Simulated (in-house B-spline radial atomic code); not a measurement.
**Sn⁴⁺: RPA and G0W0 on different mean-field starts**

Aim: see how far the highest quasi-particle level and the RPA correlation energy of Sn⁴⁺ depend on the orbitals that they are built on.

Method: RPA, second order, AC-SOSEX and G0W0 (contour deformation) on a non-relativistic mean field, all electrons; no spin-orbit coupling, Breit or QED terms. Code: an in-house B-spline radial atomic code, version 1.

## Step 1: The system

```
element       : tin (Z = 50)
charge        : +4
electrons     : 46
configuration : [Kr] 4d10
Hamiltonian   : non-relativistic, point nucleus
starts        : Hartree-Fock, LDA (VWN5), PBE, PBE0, r2SCAN, HSE06, B3LYP, SCAN, TPSS, BHandHLYP, CAM-B3LYP, LC-ωPBE, ωB97X, PBEsol, BLYP, r2SCAN0, exchange-only LDA
```

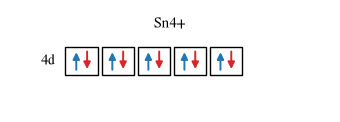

Occupation of the outer shells (arrows by Hund's rule).

## Step 2: Run with the Hartree-Fock start

Settings of the run:

```ini
Z = 50
electrons = 46.0
configuration = [Kr] 4d10
hamiltonian = nr
method = hf
lmax = 9
spin_polarised = False
box_radius = 11.96
intervals = 52
```

Launch:

```bash
python run_gw.py task.json out
```

The settings of every run stand in task.json; they run in order.

Further steps of the session: Run with the LDA (VWN5) start; Run with the PBE start; Run with the PBE0 start; Run with the r2SCAN start; Run with the HSE06 start; Run with the B3LYP start; Run with the SCAN start; Run with the TPSS start; Run with the BHandHLYP start; Run with the CAM-B3LYP start; Run with the LC-ωPBE start; Run with the ωB97X start; Run with the PBEsol start; Run with the BLYP start; Run with the r2SCAN0 start; Run with the exchange-only LDA start.

What does the calculation give? Wanted: highest level, mean field; highest level, G0W0; RPA correlation energy; RPA+SOSEX.

As calculated:

```
                                       quantity                                                                 value
highest level, mean field (range over the runs)                                                   -78.27 to -66.82 eV
      highest level, G0W0 (range over the runs)                                                   -78.44 to -77.95 eV
                         RPA correlation energy                                              -3.582 to -3.308 hartree
                                      RPA+SOSEX                                            -2.5394 to -2.3429 hartree
          measured ionisation energy (4d shell)  77.030 ± 0.04 eV (NIST Atomic Spectra Database, ionization energies)
            G0W0 removal energy less that value                                                    +0.915 to +1.41 eV
```

In words: Across the starts the mean-field level varies by 11.5 eV and the G0W0 level by 0.49 eV (4.3 % as much). On the semilocal starts the correction is downwards, 9.0 to 12 eV, since their self-interaction lifts occupied levels. RPA gives the most correlation on exchange-only LDA and the least on Hartree-Fock (7.6 % apart); over the runs it loosely follows the gap of the start, as smaller excitation energies give more correlation. The measured ionisation energy is 77.030 ± 0.04 eV; G0W0 misses it by +0.92 eV at best (on SCAN) and +1.4 eV at worst (on Hartree-Fock). Relativity is left out, and for this shell its effect can be as large as the miss, so the comparison tests the Hamiltonian as much as the method. Read as a removal energy, the bare PBE level is off by -8.60 eV (-11 %) and the nearest bare level, Hartree-Fock's, by +1.24 eV. For so heavy an element the non-relativistic levels are a model, not the real atom's.

**Sources of the measured values.**

NIST Atomic Spectra Database, ionization energies reports: ionisation energy of Sn⁴⁺ 77.03 ± 0.04 eV.

Cost: 17 timed runs behind this took 2 to 3 s of wall time each (median 2.2 s), on one thread (processor not recorded).
